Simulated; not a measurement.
**Predicting a coupling of CsCrF4 from a short series in U**

One exchange coupling of CsCrF4 was computed for several values of U. Fit a simple law to all rows but one, and predict the row left out.

Program: an electronic-structure code. Level of theory: PBEsol with U = 3.5 eV on Cr d; plane-wave spin-polarised DFT, collinear, default PAW files, exchange couplings from one run's states. Results are calculated unless marked as measured.

In doubt: warnings of the run leave room for a lower electronic state (in some of the runs), so energies may not be the lowest and differences between runs may mislead.

### 1. The starting structure

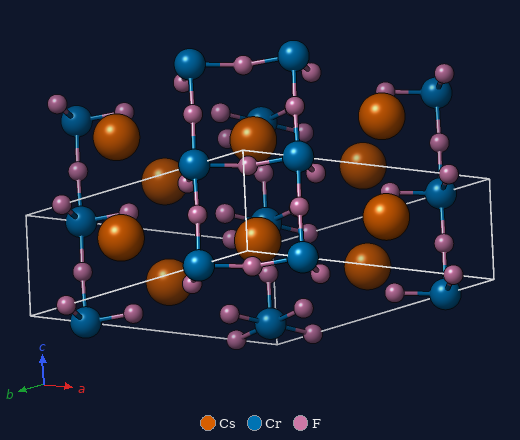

The cell as given, from a free direction (caesium orange, chromium blue, fluorine pink). 1×1×2 cells are drawn. Some periodic images of atoms are drawn too.

### 2. The reference run

Contents of input.yaml:

```yaml
crystal:
  lattice:
    - [9.65, 0.0, 0.0]
    - [-4.825, 8.3571451465, 0.0]
    - [0.0, 0.0, 3.857]
  atoms:
    - { symbol: Cs, position: [0.57237, 0.0, 0.5] }
    - { symbol: Cs, position: [0.42763, 0.42763, 0.5] }
    - { symbol: Cs, position: [0.0, 0.57237, 0.5] }
    - { symbol: Cr, position: [0.2238, 0.0, 0.0], spin: 2.3 }
    - { symbol: Cr, position: [0.7762, 0.7762, 0.0], spin: 2.3 }
    - { symbol: Cr, position: [0.0, 0.2238, 0.0], spin: -2.3 }
    - { symbol: F, position: [0.8349, 0.0, 0.0] }
    - { symbol: F, position: [0.1651, 0.1651, 0.0] }
    - { symbol: F, position: [0.0, 0.8349, 0.0] }
    - { symbol: F, position: [0.2201, 0.0, 0.5] }
    - { symbol: F, position: [0.7799, 0.7799, 0.5] }
    - { symbol: F, position: [0.0, 0.2201, 0.5] }
    - { symbol: F, position: [0.4365, 0.1597, 0.0] }
    - { symbol: F, position: [0.7232, 0.5635, 0.0] }
    - { symbol: F, position: [0.8403, 0.2768, 0.0] }
    - { symbol: F, position: [0.1597, 0.4365, 0.0] }
    - { symbol: F, position: [0.5635, 0.7232, 0.0] }
    - { symbol: F, position: [0.2768, 0.8403, 0.0] }
magnetization:
  spin_polarized: true
kpoints:
  mp_grid: { grid: [4, 4, 8] }
  band_path:
    path:
      - [0.0, 0.0, 0.0]
      - [-0.5, 0.0, 0.0]
      - [-0.3333333333, -0.3333333333, 0.0]
      - [0.3333333333, -0.6666666667, 0.0]
      - [0.0, 0.0, 0.0]
      - [0.0, 0.0, 0.5]
      - [0.3333333333, -0.6666666667, 0.5]
    npoints: 11
hamiltonian:
  xc: pbesol
  hubbard:
    sites: [{ species: Cr, l: d, u_eff: 3.5, starting_ns: occupation_matrices }]
    projectors: ortho-atomic
scf:
  occupations: { method: fermi_dirac, width: 0.1 }
  lower_state_search: "off"
output:
  write_bands: true
  eigenstates:
    nscf_kmesh: { grid: [4, 4, 8] }
    top_band: c115
    exchange_couplings: { magnetic: [{ species: Cr }] }
checkpoint:
  read: ground.run
```

The run is started by

```sh
dft run input.yaml --threads 16 --pin off --max-ram 30720MiB --backend cpu --events-out ev --progress --plain --runs-dir out
```

Numbers of over 12 decimals in the logs are rounded to 6 here.

The program printed:

```text
[...]
k-point 0 ↑: bands = [... 73 lower, 2.9475, 2.9510, 3.1850, 3.2217, 3.5195, 6.1475, 6.2748, 7.3240, ... 17 higher]
  k-point 1 ↑: bands = [... 73 lower, 3.0060, 3.0063, 3.2238, 3.2422, 3.5134, 6.4945, 6.6344, 7.3367, ... 17 higher]
  k-point 2 ↑: bands = [... 73 lower, 3.1837, 3.1947, 3.2818, 3.3603, 3.4965, 7.1527, 7.3569, 7.4178, ... 17 higher]
  k-point 49 ↓: bands = [... 73 lower, 3.5202, 3.5327, 7.5005, 8.1832, 8.5578, 8.6868, 8.6993, 8.7645, ... 17 higher]
Occupation matrices written to <dir>
[key lines of the parts left out:]
SCF converged after 11 iterations
Magnetization: 3.0000 μB (78.0000 up, 75.0000 down)
Free energy (F): -36420.669139 eV
Fermi energy:    4.967463 eV
```

Elapsed: 13 min, on 16 threads of Arm Neoverse V1, shared host; peak memory 8.2 GiB.

The state is ferrimagnetic, the couplings are taken by the formula for constrained moments, and E = −Σ J_ij e_i·e_j over ordered pairs of unit vectors. The series follows the Cr–Cr pairs at 3.86 Å that are the strongest in this run. The other runs read the same saved state with another U_eff and converge it again.

### 3. The series

| U (eV) | J (meV) | mean-field temperature (K) | largest moment (μB) | cheapest rotation on the mesh | gap |
| --- | --- | --- | --- | --- | --- |
| 0 | -7.591 | 152 | 2.28 | negative | open |
| 2.1 | ? | ? | ? | ? | ? |
| 3.5 | -3.85 | 76.3 | 2.33 | negative | open |
| 4.9 | -3.098 | 61.5 | 2.35 | negative | open |

The cheapest rotation is the lowest energy of a small turn of the moments; a negative one marks a state that is not the lowest by its couplings. Wanted: J at U = 2.1 eV.

### 4. The fit

As a first guess: antiferromagnetic exchange by virtual hops, direct or through an anion, goes as t²/(U + Δ) in its simplest form, with a hopping t and an offset Δ that U does not change. Then 1/|J| is a straight line in U: 1/|J| = a + b U.

| x = U | y = 1/\|J\| | x − x̄ | y − ȳ | fit |
| --- | --- | --- | --- | --- |
| 0 | 0.1317 | -2.80 | -0.106 | 0.1302 |
| 3.5 | 0.2597 | 0.700 | 0.0217 | 0.2651 |
| 4.9 | 0.3228 | 2.1 | 0.0847 | 0.3190 |

With x̄ = 2.800 and ȳ = 0.2381, least squares gives b = Σ(x − x̄)(y − ȳ)/Σ(x − x̄)² = 0.03853 and a = ȳ − b x̄ = 0.1302. At x = 2.1 the line gives y = 0.2111, so J = -4.74 meV.

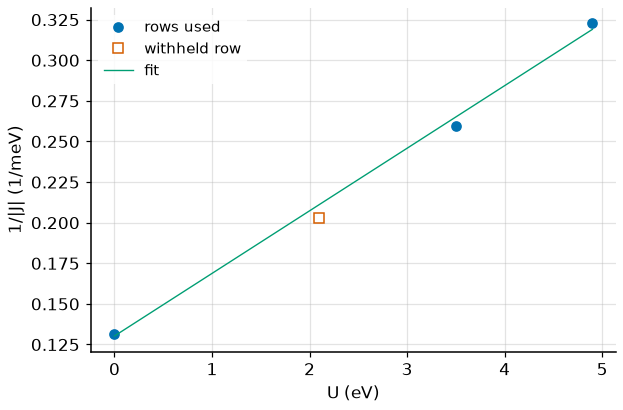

The straight-line fit, with the withheld run beside it.

### 5. Outcome

| Property | Result |
| --- | --- |
| J predicted by the fit | -4.74 meV |
| J of the withheld run | -4.92 meV |
| mean-field temperature of the withheld run | 97.2 K |
| largest moment of the withheld run | 2.31 μB |
| its cheapest rotation and gap | negative, open |

**Reading.** The fit predicts -4.74 meV, and the withheld run gave -4.92 meV: a miss of 3.8 %. The line holds the rows used within 3 % of J. No offset Δ is read from this fit. In 4 of the 4 runs the program gave no Tyablikov temperature (state not lowest). In every row the state is not the lowest by its own couplings, so another order may lie lower. Where the cheapest rotation is negative the state is not the lowest by its own couplings, or nearly so, and the mean-field temperature can be that of another order; the fit is made on J alone.

**Limits.** Temperatures are mean-field values for classical spins, which lie above the model's own transition. Against total energies, these couplings put the other orders at 5.7 meV («ferro +++», self-consistent 5.0) a magnetic atom above «ferri ++−» (free energies at a smearing of 0.1 eV; pairs out to 11.0 Å, the last 1 Å of which moves the sums by up to 2.3e-4 meV; q in fractions of the reciprocal vectors of the smallest cell). The cell is a database entry; whether it is the phase that this substance takes at low temperature was not checked, so the results belong to this structure alone. Left out of this account: 7 Monte Carlo runs that failed a check (kept pairs that miss the full mean field or do not join the spins in all directions, a cold end out of equilibrium, or a doubtful anisotropy). The program's own search for lower states was off in the run that this rests on.

[Logs and program files are shortened in this print: banners, set-up blocks, solver, clock and traceback lines can be left out without a mark of their own.]

[Logs are printed without paths, hosts, clocks, repeated set-up lines and the standing remarks that a program may print on its own settings, such as how far it seeks lower states.]

[Hosts, paths, dates, database ids (printed as entryN), source tags and the programs' standing remarks are cut or masked in the printed files.]

[Where a cell is said to come from a database of computed structures, the database is the Materials Project.]
